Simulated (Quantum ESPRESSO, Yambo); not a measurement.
# TePb (Fm-3m): Bethe-Salpeter spectra with Yambo, part 3 of 3

Aim: the absorption spectrum of TePb (Fm-3m) with electron-hole interaction, and what each part of the kernel does.

Quantum ESPRESSO 7.5 and Yambo 5.3.0; PBE and many-body steps on it, plane waves. Known limits of the many-body steps: not at the basis limit; model gap, bands may invert with spin-orbit coupling; mesh may overstate the screening; no spin-orbit coupling; coarse k mesh; bindings not settled in the k mesh.

So far. Step 10 (Finite momentum (q 3)): The lowest state lies at 2.155 eV.

## 12. Negative scissors

Level of this step: Bethe-Salpeter equation on PBE with a scissors shift, plane waves, norm-conserving pseudopotentials (Yambo).

bse10.in reads:

```
optics
bss
bse
em1s
dipoles
rim_cut
RandQpts= 1000000
RandGvec= 1 RL
Chimod= "HARTREE"
BSKmod= "SEX"
BSEmod= "resonant"
BSSmod= "d"
BSENGexx= 30 Ry
BSENGBlk= 6 Ry
% BSEQptR
 1 | 1 |
%
% BSEBands
 21 | 29 |
%
% BEnRange
 0 | 4 | eV
%
% BDmRange
 0.1 | 0.1 | eV
%
BEnSteps= 81
% BLongDir
 1 | 0 | 0 |
%
% BndsRnXs
 1 | 94 |
%
NGsBlkXs= 6 Ry
% LongDrXs
 1 | 1 | 1 |
%
% KfnQP_E
 -3.0 | 1.0 | 1.0 |
%
WRbsWF
```

Command:

```console
$ OMP_NUM_THREADS=1 mpirun -n 4 yambo -F bse10.in -J bse10,bse3_W -C bse10 > bse10.log
```

Log:

```text
 Yambo, version 5.3.0

 [02] CORE Variables Setup
 =========================

  [... cell, symmetries and grids as in the set-up ...]

  [02.05] Energies & Occupations
  ==============================

  [X] === General ===
  [X] Electronic Temperature                        :  0.000000  0.000000 [eV K]
  [X] Bosonic    Temperature                        :  0.000000  0.000000 [eV K]
  [X] Finite Temperature mode                       : no
  [X] El. density                                   :  0.68189E+24 [cm-3]
  [X] Fermi Level                                   :  10.58492 [eV]

  [X] === Gaps and Widths ===
  [X] Conduction Band Min                           :  0.737770 [eV]
  [X] Valence Band Max                              :  0.000000 [eV]
  [X] Filled Bands                                  :  23
  [X] Empty Bands                                   :   24  176
  [X] Direct Gap                                    :  0.737770 [eV]
  [X] Direct Gap localized at k                     :  3
  [X] Indirect Gap                                  :  0.737770 [eV]
  [X] Indirect Gap between kpts                     :  3  3
  [X] Last valence band width                       :  2.797112 [eV]
  [X] 1st conduction band width                     :  3.341498 [eV]

 [03] Transferred momenta grid and indexing
 ==========================================

 IBZ Q-points                                      :   8
 BZ  Q-points                                      :   64

 K/Q-points units:
 rlu = crystal or reduced units; cc = cartesian coordinates; iku = interal k-units

 Q [1]          [rlu]:  0.000000  0.000000  0.000000
 Q [2]          [rlu]:  0.12654E-17  0.12654E-17  0.25000
 Q [3]          [rlu]: -0.25308E-17 -0.25308E-17 -0.50000
[...]
[K+QP] El. density                                :  0.68189E+24 [cm-3]
  [K+QP] Fermi Level                                : -1.079325 [eV]

  [K+QP] === Gaps and Widths ===
  [K+QP] Conduction Band Min                        : -1.079325 [eV]
  [K+QP] Valence Band Max                           : -1.079325 [eV]
  [K+QP] Filled Bands                               :  20
  [K+QP] Metallic Bands                             :  21  26
  [K+QP] Empty Bands                                :   27  176

  [K+QP] === Metallic Characters ===
  [K+QP] N of el / N of met el                      :  46.00000   5.91795
  [K+QP] Average metallic occ.                      :  0.246581

  [WARNING] [K+QP] Metallic system

  Eqp @ K [1]
  -157.7983 -138.5614 -107.8213 -107.8213 -107.8213  -80.2469  -80.2469  -80.2469
  -35.08579 -35.08579 -35.08069 -35.08069 -35.08069 -15.64858 -15.64858 -15.64025
  -15.64025 -15.64025 -10.94084  -4.52387  -0.26625  -0.26625  -0.26625   2.15859
[...]
Eqp @ K [2]
[...]
Eqp @ K [3]
[...]
Eqp @ K [4]
[...]
Eqp @ K [5]
[...]
[... 2 further k-points ...]
  Eqp @ K [8]
[...]
10.00200  12.52254  13.77801  14.77836  14.78941  14.78941  15.55795  15.84968
   16.71317  17.04819  17.04819  17.31086  18.75183  18.75183  21.19963  21.19963

 [06] Dipoles
 ============

  [06.01] Setup: observables and procedures
  =========================================

  [WARNING] [x,Vnl] slows the Dipoles computation. To neglect it rename the ns.kb_pp file

  [WARNING] [r,Vnl^pseudo] included in position and velocity dipoles.

  [WARNING] In case H contains other non local terms, these are neglected

 [07] Static Dielectric Matrix
 =============================

    [08.01.05.02] Main kernel loop
    ==============================

    [08.01.05.03] Wave-Function Phases
    ==================================

    [BSE] WF phases found       :  46.93287 [o/o]

   [08.01.06] BSE solver(s) @q1
   ============================

   [08.01.07] Diago Solver @q1
   ===========================

 [11] Game Over & Game summary
```

The run ended normally, though the input holds a fault or crude settings.

The fault put into this input: negative scissors.

## 13. Empty states on the mesh, 6×6×6 mesh, 61 bands

This step: Quantum ESPRESSO 7.5; DFT, PBE, plane waves, norm-conserving pseudopotentials.

pw.in reads:

```
&control
  calculation = 'nscf'
  prefix = 'x'
  outdir = 'o'
  pseudo_dir = 'pseudo'
/
&system
  ibrav = 0
  nat = 2
  ntyp = 2
  ecutwfc = 88.0
  nbnd = 61
  force_symmorphic = .true.
/
&electrons
  conv_thr = 1e-9
  electron_maxstep = 80
  diago_full_acc = .true.
  diago_thr_init = 5e-6
/
ATOMIC_SPECIES
  Te 127.6 Te.upf
  Pb 207.2 Pb.upf
CELL_PARAMETERS angstrom
  -0.0000000000 3.2310000000 3.2310000000
  3.2310000000 0.0000000000 3.2310000000
  3.2310000000 3.2310000000 0.0000000000
ATOMIC_POSITIONS crystal
  Te 0.5000000000 0.5000000000 0.5000000000
  Pb 0.0000000000 0.0000000000 0.0000000000
K_POINTS automatic
  6 6 6 0 0 0
```

Command:

```console
$ OMP_NUM_THREADS=1 mpirun -n 4 pw.x -nk 4 -in pw.in > pw.out
```

Log:

```text
[banner, memory and clock lines left out]
Program PWSCF v.7.5 starts

     Atomic positions and unit cell read from directory:
     o/x.save/

     Message from routine setup:
     using ibrav=0 with symmetry is DISCOURAGED, use correct ibrav instead

     G-vector sticks info

     bravais-lattice index     =            0
     lattice parameter (alat)  =       8.6348  a.u.
     unit-cell volume          =     455.2369 (a.u.)^3
     number of atoms/cell      =            2
     number of atomic types    =            2
     number of electrons       =        46.00
[...]
40.8269  41.7382  41.7382  42.5172  42.5173

          k = 0.2357 0.2357-0.2357 (  6345 PWs)   bands (ev):

  -148.2927-129.0558 -98.3157 -98.3157 -98.3157 -70.7414 -70.7414 -70.7414
[...]
31.1386  31.4381  32.7243  32.7243  32.7294  32.9867  33.6098  35.0748
    35.0748  35.6513  35.8658  35.8658  36.9050  38.1036  39.4296  39.4296
    41.3673  41.3673  41.4838  41.4838  43.4637

          k =-0.3536-0.3536 0.3536 (  6322 PWs)   bands (ev):

     [... further k-points ...]

     highest occupied, lowest unoccupied level (ev):    10.5849   11.3227

     XML data file, pseudopotentials, collected wavefunctions
```

Elapsed: 7.4 s, on 4 MPI ranks; peak memory 0.44 GiB; 29 s of CPU time.

This step gave:

```yaml
gap: 0.7378 eV
k_of_the_valence_top: 0, 0, -0.5
k_of_the_conduction_bottom: 0, 0, -0.5
least_direct_gap: 0.7378 eV
k_points_computed: 16
lowest_point_of_the_top_converged_band_above_the_valence_top: 30.79 eV
```

On this mesh the gap is 0.738 eV.

## 14. Conversion and set-up

This step: Yambo 5.3.0; conversion and set-up on PBE, plane waves, norm-conserving pseudopotentials.

Command:

```console
$ (cd o/x.save; p2y > p2y.log; mv SAVE ../..); yambo > setup.log
```

Log:

```text
 Yambo, version 5.3.0

 [02] CORE Variables Setup
 =========================

  [02.01] Unit cells
  ==================

  Cell kind             :  FCC
  Atoms in the cell     :  Te  Pb
  number of Te atoms    :  1
  number of Pb atoms    :  1

  List of atomic masses
  Mass of Te    :  127.6000
  Mass of Pb    :  207.2000

  List of atomic coordinates    : [cc]
  Te1       :  6.105705  6.105705  6.105705  order 1
  Pb1       :  0.000000  0.000000  0.000000  order 2

  Alat factors          :  6.105705  6.105705  6.105705 [a.u.]
  Direct lattice volume :  455.2369 [a.u.]
[...]
Q [ 1]         [rlu]:  0.000000  0.000000  0.000000
 Q [ 2]         [rlu]: -0.43050E-17 -0.43050E-17  0.16667
 Q [ 3]         [rlu]: -0.86100E-17 -0.86100E-17  0.33333
[...]
Q [ 8]         [rlu]: -0.25308E-17  0.16667     -0.33333
 Q [ 9]         [rlu]:  0.86100E-17  0.16667     -0.16667
 Q [10]         [rlu]: -0.36623E-16  0.33333      0.33333
     [... 4 further rows ...]
 Q [15]         [rlu]:  0.166667  0.333333 -0.333333
 Q [16]         [rlu]:  0.166667 -0.500000 -0.333333

  [03.01] X indexes
  =================

   [03.01.01] Sigma indexes
   ========================

 [06] Game Over & Game summary
```

## 15. k mesh (6×6×6)

This step: Bethe-Salpeter equation on PBE with a scissors shift, plane waves, norm-conserving pseudopotentials.

bse12.in reads:

```
optics
bss
bse
em1s
dipoles
rim_cut
RandQpts= 1000000
RandGvec= 1 RL
Chimod= "HARTREE"
BSKmod= "SEX"
BSEmod= "resonant"
BSSmod= "d"
BSENGexx= 30 Ry
BSENGBlk= 4 Ry
% BSEQptR
 1 | 1 |
%
% BSEBands
 21 | 29 |
%
% BEnRange
 0 | 4 | eV
%
% BDmRange
 0.1 | 0.1 | eV
%
BEnSteps= 81
% BLongDir
 1 | 0 | 0 |
%
% BndsRnXs
 1 | 61 |
%
NGsBlkXs= 4 Ry
% LongDrXs
 1 | 1 | 1 |
%
% KfnQP_E
 0.165 | 1.0 | 1.0 |
%
WRbsWF
```

Command:

```console
$ OMP_NUM_THREADS=1 mpirun -n 4 yambo -F bse12.in -J bse12 -C bse12 > bse12.log
```

Log:

```text
 Yambo, version 5.3.0

 [02] CORE Variables Setup
 =========================

  [... cell, symmetries and grids as in the set-up ...]

  [02.05] Energies & Occupations
  ==============================

  [X] === General ===
  [X] Electronic Temperature                        :  0.000000  0.000000 [eV K]
  [X] Bosonic    Temperature                        :  0.000000  0.000000 [eV K]
  [X] Finite Temperature mode                       : no
  [X] El. density                                   :  0.68189E+24 [cm-3]
[...]
[08.01.04] Independent Particles properties @q1
   ===============================================

   ==========================================================

   [BSE] Exchange components :  1291
   [BSE] Correlation components :    65   385

    [08.01.05.01] Screened interaction header I/O
    =============================================

    [08.01.05.02] Main kernel loop
    ==============================

    [08.01.05.03] Wave-Function Phases
    ==================================

    [BSE] WF phases found       :  63.74421 [o/o]

   [08.01.06] BSE solver(s) @q1
   ============================

   [08.01.07] Diago Solver @q1
   ===========================

 [11] Game Over & Game summary
```

Numbers from this step:

```
transitions in the window                                      : 3888
direct gap of the transition levels                            : 0.9028 eV
lowest state                                                   : 0.8576 eV
first strong exciton (over a fiftieth of the strongest listed) : 0.8581 eV
binding of the lowest state below the direct gap               : 0.04520 eV
Coulomb term of one mesh cell                                  : 0.05998 eV
```

The binding is 0.75 times the screened Coulomb term of one mesh cell (0.06 eV), so it is not shown settled.

The lowest state lies at 0.858 eV, 0.045 eV under the direct gap.

The ε₂ has structure finer than the step of the table below, so its rows give means over 0.2 eV, whole bins alone (the curve runs from 0 to 4 eV). Peaks (eV: height): BSE 1.40: 39.9, 2.00: 107; no electron-hole interaction 1.45: 31.7, 2.10: 91.2.

Field along x; broadening 0.1 eV; transition window only. Limits: finite bands, cutoff and mesh; mesh may overstate the screening; no spin-orbit coupling; exciton not shown settled in the k mesh. The ε₂ by photon energy; means over each step:

| photon energy (eV) | BSE | no electron-hole interaction |
| --- | --- | --- |
| 0.2 | 1.02 | 0.821 |
| 0.4 | 1.43 | 1.10 |
| 0.6 | 2.40 | 1.70 |
| 0.8 | 6.05 | 3.99 |
| 1.0 | 6.47 | 5.25 |
| 1.2 | 12.9 | 7.41 |
| 1.4 | 33.0 | 24.1 |
| 1.6 | 28.8 | 19.0 |
| 1.8 | 61.3 | 30.6 |
| 2.0 | 93.0 | 62.9 |
| 2.2 | 57.5 | 77.5 |
| 2.4 | 34.8 | 59.6 |
| 2.6 | 22.4 | 33.6 |
| 2.8 | 13.5 | 24.8 |
| 3.0 | 8.99 | 13.6 |
| 3.2 | 7.97 | 10.7 |
| 3.4 | 5.93 | 9.42 |
| 3.6 | 4.24 | 7.41 |
| 3.8 | 3.66 | 5.01 |

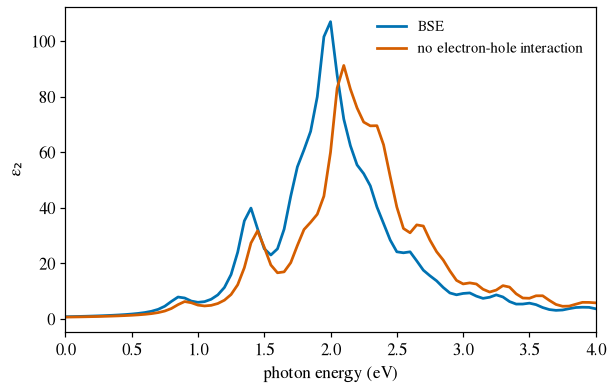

ε₂ against photon energy.

The window of bands is narrower than in the first exciton run, so this row is not like for like with it.

The program warns that the window of bands cuts a degenerate level, which breaks the symmetry of states and spectrum.

## 16. The runs together

| run | mesh | transitions | broadening (eV) | direct gap (eV) | lowest state (eV) | binding (eV) | mesh cell's term (eV) | tallest peak (eV) | height |
| --- | --- | --- | --- | --- | --- | --- | --- | --- | --- |
| excitons | 4×4×4 | 1344 | 0.1 | 0.903 | 0.868 | 0.034 | 0.066 | 1.40 | 107 |
| levels from G0W0 | 4×4×4 | 1152 | 0.1 | 0.903 | 0.869 | 0.034 | 0.066 | 1.40 | 104 |
| triplet (no exchange term) | 4×4×4 | 1152 | 0.1 | 0.903 | 0.841 | 0.062 | 0.066 | - | - |
| beyond Tamm-Dancoff | 4×4×4 | 1152 | 0.1 | 0.903 | 0.867 | 0.036 | 0.066 | 1.40 | 104 |
| finite momentum (q 2) | 4×4×4 | 1152 | 0.1 | - | 1.520 | - | - | 3.60 | 38 |
| finite momentum (q 3) | 4×4×4 | 1152 | 0.1 | - | 2.155 | - | - | - | - |
| RPA with local fields (no direct term) | 4×4×4 | 1344 | 0.1 | 0.903 | - | - | - | 1.45 | 95.7 |
| k mesh (6×6×6) | 6×6×6 | 3888 | 0.1 | 0.903 | 0.858 | 0.045 | 0.060 | 2.00 | 107 |

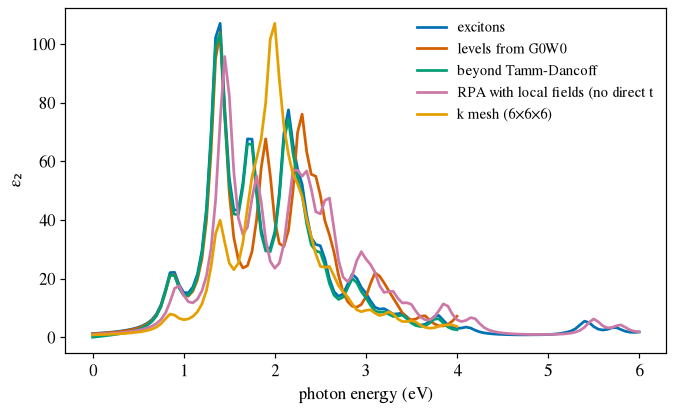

The spectra of the runs.

## 17. Results

```
excitons                               : lowest state 0.868 eV (not settled in the k mesh)
levels from G0W0                       : lowest state 0.869 eV (not settled in the k mesh)
triplet (no exchange term)             : lowest state 0.841 eV (not settled in the k mesh)
beyond Tamm-Dancoff                    : lowest state 0.867 eV (not settled in the k mesh)
finite momentum (q 2)                  : lowest state 1.520 eV (not settled in the k mesh)
finite momentum (q 3)                  : lowest state 2.155 eV (not settled in the k mesh)
RPA with local fields (no direct term) : tallest peak 1.4 eV
k mesh (6×6×6)                         : lowest state 0.858 eV (not settled in the k mesh)
```

**Reading.** On the 4×4×4 mesh the lowest exciton lies at 0.868 eV, 0.034 eV below the direct gap; one cell of the mesh carries a screened Coulomb term of 0.07 eV, so this binding is not shown settled. Levels from G0W0, against «excitons (4×4×4)»: the lowest state stays within 0.01 eV (keys changed: BSEBands, KfnQP_E, BEnSteps, BEnRange and the band window). Triplet (no exchange term), against «excitons (4×4×4)»: the lowest state moves by −0.027 eV (keys changed: BSEBands, BSENGexx, BEnSteps, BEnRange and the band window). Triplets are dark. Beyond Tamm-Dancoff, against «excitons (4×4×4)»: the lowest state stays within 0.01 eV (keys changed: BSEBands, BSEmod, BEnSteps, BEnRange and the band window). Finite momentum (q 2), against «excitons (4×4×4)»: the lowest state moves by +0.652 eV (keys changed: BSEBands, BSEQptR, BEnSteps, BEnRange and the band window). Finite momentum (q 3), against «excitons (4×4×4)»: the lowest state moves by +1.287 eV (keys changed: BSEBands, BSEQptR, BEnSteps, BEnRange and the band window). RPA with local fields (no direct term), against «excitons (4×4×4)»: the tallest peak goes from 1.40 eV to 1.45 eV (keys changed: BSKmod, BSSmod and BSHayTrs). k mesh (6×6×6), against «excitons (4×4×4)»: the lowest state moves by −0.011 eV (keys changed: BndsRnXs, NGsBlkXs, BSEBands, BSENGBlk, BEnSteps, BEnRange, the mesh and the band window). A rigid shift treats all transitions alike. In the G0W0 table the openings from the upper filled bands to the empty bands at the same k run from +0.16 to +0.86 eV (median +0.45), where the shift is +0.17 eV, so peaks stand off by such differences. Lines within a few meV of each other can be one level split by numerical noise, or distinct levels. Screening is static and electronic alone, and only transitions inside the band window count. Where an edge is built on 6p states of lead, bismuth or thallium, scalar-relativistic gaps usually stand too wide, by a few tenths to over one eV. The RPA ε∞ on this mesh reaches over 25; with a narrow direct gap a coarse mesh can overstate it, and the correction is then too small. The many-body steps are scalar-relativistic: spin-orbit coupling is not in them.

[Paths, hosts, dates, memory and timing lines, banners, echoed tables and standing remarks are left out of the program output.]

[Logs are printed without paths, hosts, clocks, repeated set-up lines and the standing remarks that a program may print on its own settings, such as how far it seeks lower states.]

[Runs of the session that timed out or met a known fault of the program may be left out.]

[Hosts, paths, dates, database ids (printed as entryN), source tags and the programs' standing remarks are cut or masked in the printed files.]
